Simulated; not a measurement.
# H_S in MgSc2S4 (Fd-3m), charge −1

Aim: the structure, spin and electronic states of H_S in MgSc2S4 (Fd-3m) with charge −1. The model is a cell of 56 host atoms with 1 S taken out and 1 H put in.

Method: plane-wave PAW DFT, PBEsol; relaxation and single points of a defect supercell at fixed charge in a uniform background.

## Step 1: Set-up

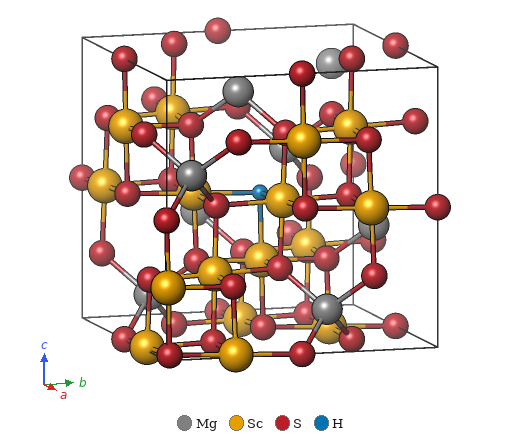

The starting structure, seen slightly off an axis (magnesium grey, scandium orange, sulfur red, hydrogen blue). Bonds to atoms that aren't drawn are left out. Some periodic images of atoms are drawn too.

The cell holds 56 atoms: 8 Mg, 16 Sc, 31 S and 1 H. Its edges and angles: a = 10.581 Å, b = 10.581 Å, c = 10.581 Å, α = 90.0°, β = 90.0°, γ = 90.0°. It derives from MgSc2S4 (space group Fd-3m). Nearest the centre at fractional (0.383, 0.617, 0.617): H26 at 0.00 Å, Mg6 at 2.44 Å, Sc12 at 2.56 Å, Sc13 at 2.56 Å, Sc18 at 2.56 Å, S55 at 3.50 Å, S41 at 3.50 Å, S40 at 3.50 Å. The cell carries charge −1.

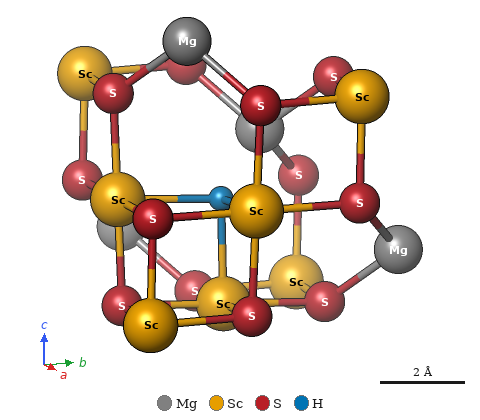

The atoms within 5 Å of the centre.

The host's dielectric constants go in as inputs: 6.61 for the electrons alone, 15.67 with the ions, from a response run on this crystal (DFPT, PBEsol) at that run's own cell.

The cell's shortest repeat is 10.6 Å.

The total moment is held at 2 μB.

## Step 2: Relaxing the atoms, PBEsol

Random displacements of about 0.05 Å break the site symmetry at the start, so that the relaxation can reach a distorted minimum if there is one. Forces are taken at one point at (¼, ¼, ¼). The cell holds 1 electron more than the neutral one, with a uniform background that keeps it neutral on the whole. The moment is locked at 2 μB to get this spin state; other moments, where tried, are runs of their own.

qm1_M2.relax/input.yaml

```yaml
crystal:
  lattice:
    - [10.58071308, 0.0, 0.0]
    - [0.0, 10.58071308, 0.0]
    - [0.0, 0.0, 10.58071308]
  atoms:
    - { symbol: Mg, position: [0.0, 0.0, 0.0] }
    - { symbol: Mg, position: [0.0, 0.5, 0.5] }
    - { symbol: Mg, position: [0.5, 0.0, 0.5] }
    - { symbol: Mg, position: [0.5, 0.5, 0.0] }
    - { symbol: Mg, position: [0.25, 0.25, 0.25] }
    - { symbol: Mg, position: [0.25, 0.75, 0.75] }
    - { symbol: Mg, position: [0.75, 0.25, 0.75] }
    - { symbol: Mg, position: [0.75, 0.75, 0.25] }
    - { symbol: Sc, position: [0.125, 0.125, 0.625] }
    - { symbol: Sc, position: [0.125, 0.625, 0.125] }
    - { symbol: Sc, position: [0.625, 0.125, 0.125] }
    - { symbol: Sc, position: [0.625, 0.625, 0.625] }
    - { symbol: Sc, position: [0.375, 0.375, 0.625] }
    - { symbol: Sc, position: [0.375, 0.875, 0.125] }
    - { symbol: Sc, position: [0.875, 0.375, 0.125] }
    - { symbol: Sc, position: [0.875, 0.875, 0.625] }
    - { symbol: Sc, position: [0.375, 0.125, 0.875] }
    - { symbol: Sc, position: [0.375, 0.625, 0.375] }
    - { symbol: Sc, position: [0.875, 0.125, 0.375] }
    - { symbol: Sc, position: [0.875, 0.625, 0.875] }
    - { symbol: Sc, position: [0.125, 0.375, 0.875] }
    - { symbol: Sc, position: [0.125, 0.875, 0.375] }
    - { symbol: Sc, position: [0.625, 0.375, 0.375] }
    - { symbol: Sc, position: [0.625, 0.875, 0.875] }
    - { symbol: S, position: [0.38308278, 0.11691722, 0.11691722] }
    - { symbol: S, position: [0.38308278, 0.61691722, 0.61691722] }
    - { symbol: S, position: [0.88308278, 0.11691722, 0.61691722] }
    - { symbol: S, position: [0.88308278, 0.61691722, 0.11691722] }
    - { symbol: S, position: [0.36691722, 0.36691722, 0.86691722] }
    - { symbol: S, position: [0.36691722, 0.86691722, 0.36691722] }
    - { symbol: S, position: [0.86691722, 0.36691722, 0.36691722] }
    - { symbol: S, position: [0.86691722, 0.86691722, 0.86691722] }
    - { symbol: S, position: [0.36691722, 0.13308278, 0.63308278] }
    - { symbol: S, position: [0.36691722, 0.63308278, 0.13308278] }
    - { symbol: S, position: [0.86691722, 0.13308278, 0.13308278] }
    - { symbol: S, position: [0.86691722, 0.63308278, 0.63308278] }
    - { symbol: S, position: [0.11691722, 0.11691722, 0.38308278] }
    - { symbol: S, position: [0.11691722, 0.61691722, 0.88308278] }
    - { symbol: S, position: [0.61691722, 0.11691722, 0.88308278] }
    - { symbol: S, position: [0.61691722, 0.61691722, 0.38308278] }
    - { symbol: S, position: [0.38308278, 0.38308278, 0.38308278] }
    - { symbol: S, position: [0.38308278, 0.88308278, 0.88308278] }
    - { symbol: S, position: [0.88308278, 0.38308278, 0.88308278] }
    - { symbol: S, position: [0.88308278, 0.88308278, 0.38308278] }
    - { symbol: S, position: [0.13308278, 0.36691722, 0.63308278] }
    - { symbol: S, position: [0.13308278, 0.86691722, 0.13308278] }
    - { symbol: S, position: [0.63308278, 0.36691722, 0.13308278] }
    - { symbol: S, position: [0.63308278, 0.86691722, 0.63308278] }
    - { symbol: S, position: [0.13308278, 0.13308278, 0.86691722] }
    - { symbol: S, position: [0.13308278, 0.63308278, 0.36691722] }
    - { symbol: S, position: [0.63308278, 0.13308278, 0.36691722] }
    - { symbol: S, position: [0.63308278, 0.63308278, 0.86691722] }
    - { symbol: S, position: [0.11691722, 0.38308278, 0.11691722] }
    - { symbol: S, position: [0.11691722, 0.88308278, 0.61691722] }
    - { symbol: S, position: [0.61691722, 0.38308278, 0.61691722] }
    - { symbol: S, position: [0.61691722, 0.88308278, 0.11691722] }
  supercell: [1, 1, 1]
  defects: [{ substitution: { at: 25, symbol: H } }]
total_charge: -1
basis:
  ecutwfc: 420
  xc_grid: 2
hamiltonian:
  xc: pbesol
kpoints:
  mp_grid: { grid: [1, 1, 1], shift: [0.25, 0.25, 0.25] }
magnetization:
  spin_polarized: true
  initial_magnetization: 2
  spin_locking: { lock_magnetization: hard }
scf:
  occupations: { method: fixed }
  max_iter: 60
output:
  forces: true
  charged_corrections: { epsilon: 6.61, static_epsilon: 15.67 }
relax:
  f_tol: 0.02
  max_steps: 80
  random_displacement: { amplitude: 0.05, seed: 3634 }
checkpoint:
  write: "../qm1_M2.relax.run"
  compress: false
  write_wavefunctions: true
  write_every: 100000
```

Launch:

```bash
$ dft run input.yaml --threads 4 --pin off --max-ram 7536MiB --backend cpu --events-out ev --progress --plain --runs-dir out
```

Numbers of over 12 decimals in the logs are rounded to 6 here.

The program printed:

```text
[... repeated set-up lines and file paths are left out, and long positions are rounded to six places ...]
Engine: dft, aarch64-unknown-linux-gnu
Pseudopotentials: kind: paw
Pseudopotential: Mg, paw, valence charge 10, recommended cutoff 420 eV (normal), Mg.paw
Pseudopotential: Sc, paw, valence charge 11, recommended cutoff 420 eV (normal), Sc.paw
Pseudopotential: S, paw, valence charge 6, recommended cutoff 420 eV (normal), S.paw
Pseudopotential: H, paw, valence charge 1, recommended cutoff 420 eV (normal), H.paw
Functional definition: PBEsol
  exchange = pbesol_x
  correlation = pbesol_c
Crystal: 56 atoms, lattice volume = 1184.527 Å³
Basis set: ecut = 420 eV, 23031 PW (Γ), exchange–correlation on 144×144×144 points (8 copies of the dense FFT grid, shifted against one another)
Bands: 279, of which v1, the nominal top of the filled ones, is band 222 counted from 1 (221 counted from 0)
Symmetry: 1 space group operations
k-points: 1
Non-local potential: Mg, projectors of the file, l = 0: 3, l = 1: 2, l = 2: 1
Non-local potential: Sc, projectors of the file, l = 0: 3, l = 1: 2, l = 2: 3, l = 3: 1
Non-local potential: S, projectors of the file, l = 0: 2, l = 1: 2, l = 2: 2
Non-local potential: H, projectors of the file, l = 0: 2, l = 1: 1
PAW form: soft (Blöchl's): semilocal exchange-correlation on the pseudo side does not see the compensation charge
PAW frozen core: Mg, regenerated for the run's functional, and the local potential with it (the file was generated under x = pbe(κ = 0.804, μ = 0.219515), c = pbe(β = 0.066725))
PAW frozen core: Sc, regenerated for the run's functional, and the local potential with it (the file was generated under x = pbe(κ = 0.804, μ = 0.219515), c = pbe(β = 0.066725))
PAW frozen core: S, regenerated for the run's functional, and the local potential with it (the file was generated under x = pbe(κ = 0.804, μ = 0.219515), c = pbe(β = 0.066725))
PAW one-centre angular grid: Mg, 110 points (default); XC on 64 Gauss nodes
PAW one-centre angular grid: Sc, 590 points (default); XC on 64 Gauss nodes
PAW one-centre angular grid: S, 110 points (default); XC on 64 Gauss nodes
PAW one-centre angular grid: H, 110 points (default); XC on 64 Gauss nodes
Initial density: superposition of atomic densities (chi_scale 0.1, normalization cell, long waves kept (reshape's long-wave potential 0.14 eV rms))
Starting moments: Σ|m| = 2 μB on 56 of 56 sites
Initial wavefunctions: pseudopotential atomic-orbital guess
Functional: x = pbesol(κ = 0.804, μ = 0.123457), c = pbesol(β = 0.046)
SCF iter   1: F=—  HF=-76623.494054 eV  |F-HF|=—  |Δ(HF+E_count)|=         —  Δρ=1.89e-2 (↑1.89e-2 ↓1.82e-2)  dr2=3.88e1  dr2_m=1.24e-1  M=2.000 μB ∫|m|=2.003 μB  β_m=0.30  ethr=3.10e-3  ⟨swp⟩=4.0  Hψ=1663  notcnv=0  defer=102
preconditioner: auto → Resta (q_TF=auto, 2.317 Å⁻¹)  ε∞=6.8  [insulator: Δε(μ)=0.034 eV  Ē_g=7.123 eV  n_scr=250 (ndim 8)  ℏωp=17.1 eV  f_vac=0.000  ε∞_Penn≈6.8]
spin=Collinear: Resta preconditioning applied to the charge; magnetization (m = ρ↑ − ρ↓) channel mixes plain (no charge-response kernel on spin).
SCF iter   2: F=—  HF=-76618.935262 eV  |F-HF|=—  |Δ(HF+E_count)|=    4.56e0  Δρ=1.25e-2 (↑1.19e-2 ↓1.25e-2)  dr2=1.51e1  dr2_m=2.52e-2  M=2.000 μB ∫|m|=2.004 μB  β_m=0.50  ethr=3.10e-3  ⟨swp⟩=3.0  Hψ=612  notcnv=0  defer=105
SCF iter   3: F=—  HF=-76616.612769 eV  |F-HF|=—  |Δ(HF+E_count)|=    2.32e0  Δρ=9.94e-3 (↑9.94e-3 ↓5.13e-3)  dr2=6.61e0  dr2_m=1.45e-1  M=2.000 μB ∫|m|=2.077 μB  β_m=0.47  ethr=3.10e-3  ⟨swp⟩=3.0  Hψ=965  notcnv=0  defer=102
SCF iter   4: F=—  HF=-76616.067892 eV  |F-HF|=—  |Δ(HF+E_count)|=   5.45e-1  Δρ=2.78e-3 (↑2.78e-3 ↓2.47e-3)  dr2=4.77e-1  dr2_m=3.77e-3  M=2.000 μB ∫|m|=2.093 μB  β_m=0.53  ethr=1.49e-3  ⟨swp⟩=3.0  Hψ=909  notcnv=0  defer=106
SCF iter   5: F=—  HF=-76616.075956 eV  |F-HF|=—  |Δ(HF+E_count)|=   8.06e-3  Δρ=1.27e-3 (↑1.27e-3 ↓1.15e-3)  dr2=1.06e-1  dr2_m=5.56e-4  M=2.000 μB ∫|m|=2.132 μB  β_m=0.65  ethr=1.07e-4  ⟨swp⟩=3.0  Hψ=654  notcnv=0  defer=110
SCF iter   6: F=—  HF=-76616.100648 eV  |F-HF|=—  |Δ(HF+E_count)|=   2.47e-2  Δρ=6.32e-4 (↑6.32e-4 ↓4.68e-4)  dr2=2.56e-2  dr2_m=2.81e-4  M=2.000 μB ∫|m|=2.152 μB  β_m=0.65  ethr=2.39e-5  ⟨swp⟩=3.5  Hψ=893  notcnv=0  defer=110
SCF iter   7: F=—  HF=-76616.108597 eV  |F-HF|=—  |Δ(HF+E_count)|=   7.95e-3  Δρ=2.62e-4 (↑2.62e-4 ↓2.31e-4)  dr2=4.24e-3  dr2_m=3.26e-5  M=2.000 μB ∫|m|=2.158 μB  β_m=0.82  ethr=5.77e-6  ⟨swp⟩=3.0  Hψ=812  notcnv=0  defer=110
SCF iter   8: F=—  HF=-76616.113194 eV  |F-HF|=—  |Δ(HF+E_count)|=   4.60e-3  Δρ=1.76e-4 (↑1.76e-4 ↓1.03e-4)  dr2=1.95e-3  dr2_m=3.02e-5  M=2.000 μB ∫|m|=2.157 μB  β_m=0.72  ethr=9.55e-7  ⟨swp⟩=2.0  Hψ=936  notcnv=0  defer=110
SCF iter   9: F=—  HF=-76616.113451 eV  |F-HF|=—  |Δ(HF+E_count)|=   2.57e-4  Δρ=3.90e-5 (↑3.90e-5 ↓3.50e-5)  dr2=9.13e-5  dr2_m=6.38e-7  M=2.000 μB ∫|m|=2.156 μB  β_m=0.86  ethr=4.39e-7  ⟨swp⟩=2.5  Hψ=882  notcnv=0  defer=110
SCF iter  10: F=—  HF=-76616.113529 eV  |F-HF|=—  |Δ(HF+E_count)|=   7.82e-5  Δρ=1.77e-5 (↑1.77e-5 ↓1.31e-5)  dr2=1.91e-5  dr2_m=2.22e-7  M=2.000 μB ∫|m|=2.155 μB  β_m=0.88  ethr=2.06e-8  ⟨swp⟩=2.5  Hψ=804  notcnv=0  defer=110
SCF iter  11: F=—  HF=-76616.113539 eV  |F-HF|=—  |Δ(HF+E_count)|=   9.38e-6  Δρ=1.63e-5 (↑1.63e-5 ↓7.94e-6)  dr2=1.62e-5  dr2_m=2.99e-7  M=2.000 μB ∫|m|=2.154 μB  β_m=0.70  ethr=2.25e-9  ⟨swp⟩=4.0  Hψ=1549  notcnv=0
SCF iter  12: F=-76616.113538 eV  HF=-76616.113537 eV  |F-HF|=1.28e-7  |Δ(HF+E_count)|=   1.30e-6  Δρ=2.29e-6 (↑2.29e-6 ↓2.07e-6)  dr2=2.58e-7  dr2_m=2.15e-9  M=2.000 μB ∫|m|=2.154 μB  ethr=2.25e-9  ⟨swp⟩=2.0  Hψ=1530  notcnv=0
SCF 1 converged in 12 iterations: F = -76616.113538 eV  dr2 = 2.58e-7
  greatest PAW one-centre occupation: 1.000 electrons in one spin orbital (limit 2), on the Mg atom at site 6 (counted from 0), in its partial waves of l = 0
relax step   1: F+E_penalty+E_count = -76616.11353755 eV  Δ(F+E_penalty+E_count) = +0.000e0 eV  max|allowed force component| = 6.186e-1 eV/Å  Δτ_max = 0.0000 Å  (12 SCF iters, dr2 threshold 1.00e-5 eV, accepted)
[... the SCF cycles and remarks between the steps are left out from here to the last step ...]
relax step   2: F+E_penalty+E_count = -76616.64577120 eV  Δ(F+E_penalty+E_count) = -5.322e-1 eV  max|allowed force component| = 2.540e-1 eV/Å  Δτ_max = 0.1950 Å  (8 SCF iters, dr2 threshold 2.39e-5 eV, accepted)
relax step   3: F+E_penalty+E_count = -76616.70244837 eV  Δ(F+E_penalty+E_count) = -5.668e-2 eV  max|allowed force component| = 1.568e-1 eV/Å  Δτ_max = 0.0397 Å  (8 SCF iters, dr2 threshold 4.03e-6 eV, accepted)
relax step   4: F+E_penalty+E_count = -76616.72147875 eV  Δ(F+E_penalty+E_count) = -1.903e-2 eV  max|allowed force component| = 8.189e-2 eV/Å  Δτ_max = 0.0460 Å  (6 SCF iters, dr2 threshold 4.14e-6 eV, accepted)
relax step   5: F+E_penalty+E_count = -76616.73438216 eV  Δ(F+E_penalty+E_count) = -1.290e-2 eV  max|allowed force component| = 8.665e-2 eV/Å  Δτ_max = 0.0733 Å  (7 SCF iters, dr2 threshold 1.83e-6 eV, accepted)
relax step   6: F+E_penalty+E_count = -76616.71292936 eV  Δ(F+E_penalty+E_count) = +2.145e-2 eV  max|allowed force component| = 2.987e-1 eV/Å  Δτ_max = 0.1990 Å  (8 SCF iters, dr2 threshold 2.05e-6 eV, rejected (line search))
relax step   7: F+E_penalty+E_count = -76616.74901907 eV  Δ(F+E_penalty+E_count) = -1.464e-2 eV  max|allowed force component| = 5.443e-2 eV/Å  Δτ_max = 0.0680 Å  (10 SCF iters, accepted)
relax step   8: F+E_penalty+E_count = -76616.75542639 eV  Δ(F+E_penalty+E_count) = -6.407e-3 eV  max|allowed force component| = 3.780e-2 eV/Å  Δτ_max = 0.0950 Å  (8 SCF iters, dr2 threshold 1.17e-6 eV, accepted)
relax step   9: F+E_penalty+E_count = -76616.75643454 eV  Δ(F+E_penalty+E_count) = -1.008e-3 eV  max|allowed force component| = 1.899e-2 eV/Å  Δτ_max = 0.0220 Å  (7 SCF iters, dr2 threshold 5.64e-7 eV, accepted)
iter 1 solved again at ethr=2.91e-11 eV; its pass at ethr=3.10e-3 eV (dr2=1.29e-7 eV) is discarded
SCF iter   1: F=—  HF=-76616.756435 eV  |F-HF|=—  |Δ(HF+E_count)|=         —  Δρ=1.36e-6 (↑1.36e-6 ↓1.06e-6)  dr2=1.29e-7  dr2_m=1.06e-9  M=2.000 μB ∫|m|=2.154 μB  β_m=0.30  ethr=2.91e-11  ⟨swp⟩=1.0  Hψ=1358  notcnv=0  defer=104
SCF iter   2: F=-76616.756435 eV  HF=-76616.756435 eV  |F-HF|=1.41e-8  |Δ(HF+E_count)|=   1.05e-9  Δρ=7.93e-7 (↑7.93e-7 ↓7.46e-7)  dr2=4.73e-8  dr2_m=2.16e-10  M=2.000 μB ∫|m|=2.154 μB  ethr=2.25e-11  ⟨swp⟩=2.0  Hψ=1219  notcnv=0
SCF 10 converged in 2 iterations: F = -76616.756435 eV  dr2 = 4.73e-8
relax step  10: F+E_penalty+E_count = -76616.75643459 eV  Δ(F+E_penalty+E_count) = -5.202e-8 eV  max|allowed force component| = 1.899e-2 eV/Å  Δτ_max = 0.0000 Å  (2 SCF iters, accepted)
NSCF: frozen V_eff on 1 k-points
the band table was solved once a step of the walk had ended and its energy, with any forces and stress, was formed, with the checks that follow a solve (2376 applications of the Hamiltonian). They found nothing against the state; [...]
SCF converged after 2 iterations
Magnetization: 2.0000 μB (223.0000 up, 221.0000 down)
Absolute magnetization: 2.1554 μB (∫|ρ↑−ρ↓|, with the PAW one-centre terms)
Spin contamination: 0.0017 ħ² per cell (⟨S²⟩ above its minimum at these occupations)
Per-site moments (μB) at R_I (Å): [(0.00733869, 1.003930), (0.00775653, 0.997398), (0.00795084, 0.998422), [... 53 left out ...]
Free energy (F): -76616.756435 eV
Harris-Foulkes:  -76616.756435 eV  (|F-HF|=1.41e-8)
Internal energy: -76616.756435 eV  (E = F + TS)
E sigma→0 (E₀):  -76616.756435 eV
Fermi energy:    7.699283 (↑ 7.699283, ↓ 5.604685) eV
--- Per-component energies (eV) ---
  E_band       = -5861.187204
  E_kinetic    = 8157.140014
  E_local      = -33567.332112  (includes V_loc(G=0)·N_el)
  E_nonlocal   = 2956.175667
  E_hartree    = 11964.519468
  E_xc         = -4915.716898
  E_vxc        = -5132.362879  (∫ρ·V_xc dr)
  E_paw        = -35260.724402  (= ΣΔE_a)
  E_vpaw       = -2203.844926  (= ΣTr[D̂ρ^β])
  E_aug_tail   = -0.000858  (compensation charges beyond the density's cutoff)
  E_ewald      = -25955.273041
  E_core_change = 4.455727  (= ΣΔE_core)
  E_smearing   = -0.000000  (= −TS)
  E_closure    = 0.000000  (closes the sum)
  E_deformation_potential = -13.331974  (in the stress; not in F)
  Σ components = -76616.756435   (vs F -76616.756435, Δ=0.00e0)
--- Forces (eV/Å), atoms counted from 1 ---
  atom   1  Mg    -0.00285655    -0.00471954    -0.00192853
  atom   2  Mg     0.00146437    -0.00216259     0.00194637
  [... 3 atoms left out ...]
  atom   6  Mg    -0.00045123     0.00480215     0.00231151
  [... 5 atoms left out ...]
  atom  12  Sc     0.00231713    -0.00770733     0.00800492
  atom  13  Sc     0.00544704     0.00063650     0.00183777
  [... 4 atoms left out ...]
  atom  18  Sc     0.00422123    -0.00461001    -0.00737233
  [... 7 atoms left out ...]
  atom  26  H     -0.00777846     0.00307565    -0.00164230
  [... 13 atoms left out ...]
  atom  40  S      0.00215972     0.00150483    -0.00841033
  atom  41  S     -0.00622347    -0.00101270    -0.00767687
  [... 3 atoms left out ...]
  atom  45  S      0.00329706     0.00477859    -0.00925619
  [... 4 atoms left out ...]
  atom  50  S      0.00132605    -0.00212267     0.00540384
  [... 4 atoms left out ...]
  atom  55  S      0.00502090    -0.00747515    -0.00257494
  [... 1 atom left out ...]
  max |Σ_I F_I| component: 8.67e-5 eV/Å
--- Charged-cell corrections in eV (Makov–Payne, q = -1.000 e, ε = 15.670) ---
  F (periodic)     = -76616.756435  (uncorrected; the corrections below are reported, never added to it)
  E_corr1          = +0.123209  (monopole, q²α_M/2εL)
  F Makov-Payne    = -76616.633226  (F + E_corr1; no measured alignment; for a localised charge, not one spread in a band: unchecked)
  no potential alignment in this run, which stands beside a crystal: run the host's input off dft write-host-input, and read the two finished runs by dft place-levels (neither reads a slab, a wire or a sheet, whose cell leaves a vacuum)
--- Band table (eV) ---
  k-point 0 ↑: bands = ["-69.0603", "-68.6191", "-68.6191", "-68.5990", [... 271 left out ...] "9.9679", "9.9762", "10.0229", "10.0384"]
  k-point 0 ↓: bands = ["-69.0576", "-68.6157", "-68.6157", "-68.5949", [... 271 left out ...] "10.0119", "10.0226", "10.0639", "10.0958"]
--- Relaxed structure (10 steps of the walk, 9 accepted, 0 SCFs on fresh bases) ---
  F+E_penalty+E_count = -76616.75643459 eV   max|allowed force component| = 1.899e-2 eV/Å
  atoms:
    - { symbol: Mg, position: [0.000449, 0.000228, -7.251838449085269e-5] }
    - { symbol: Mg, position: [0.000496, 0.497893, 0.497611] }
    [... 3 atoms left out ...]
    - { symbol: Mg, position: [0.267837, 0.730672, 0.730315] }
    [... 5 atoms left out ...]
    - { symbol: Sc, position: [0.637419, 0.627878, 0.627478] }
    - { symbol: Sc, position: [0.371604, 0.367244, 0.627483] }
    [... 4 atoms left out ...]
    - { symbol: Sc, position: [0.371641, 0.627733, 0.367069] }
    [... 7 atoms left out ...]
    - { symbol: H, position: [0.377495, 0.614803, 0.614752] }
    [... 13 atoms left out ...]
    - { symbol: S, position: [0.611645, 0.620448, 0.388435] }
    - { symbol: S, position: [0.380390, 0.387349, 0.387227] }
    [... 3 atoms left out ...]
    - { symbol: S, position: [0.133368, 0.368520, 0.633335] }
    [... 4 atoms left out ...]
    - { symbol: S, position: [0.133478, 0.633415, 0.368253] }
    [... 4 atoms left out ...]
    - { symbol: S, position: [0.611559, 0.388776, 0.620238] }
    [... 1 atom left out ...]
```

Run time: 4.3 min. Hardware: 4 threads of Arm Neoverse V2, shared host; peak memory 3.4 GiB.

(Part 1 of 2 ends here.)

[Logs are printed without paths, hosts, clocks, repeated set-up lines and the standing remarks that a program may print on its own settings, such as how far it seeks lower states.]

[Hosts, paths, dates, database ids (printed as entryN), source tags and the programs' standing remarks are cut or masked in the printed files.]

[A defect's name tells the site on which it was built; relaxed atoms can leave that site.]

[For some hosts the program warned that the k-mesh of the response run may be too coarse for force constants and the static dielectric constant; such warnings are not shown here.]
